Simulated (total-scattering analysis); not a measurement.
# Simulated diffraction from liquid Ni

The sample is liquid Ni at 2080 K, 800 atoms in a periodic box. The method: classical molecular dynamics, EAM universal-3 functions (Foiles, Baskes and Daw, Phys. Rev. B 33, 7983 (1986)). The density is 7.31 g/cm³. All curves are averages over 8.0 ps. How it was made: 800 atoms placed at random at 7.86 g/cm³, melted at 2330 K for 8 ps, cooled at 100 K/ps.

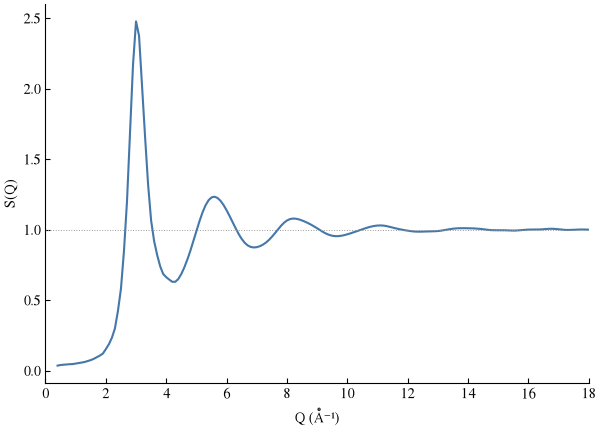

S(Q) has its highest peak at Q = 3.03 Å⁻¹, where it reaches about 2.5. With a single element every pair has the same weight, so X-rays and neutrons give the same S(Q). The nearest neighbours lie 2.43 Å apart, so the product of peak position and distance is 7.4. For close-packed liquid metals it lies between 7.3 and 7.8. Further peaks follow at 5.6 and 8.2 Å⁻¹, lower and lower as S(Q) settles to 1.

Cost of the run (LAMMPS, dynamics of 34741 steps in all, Ni, 800 atoms): 31 s of wall time on 1 thread of Arm Neoverse V1, shared host.
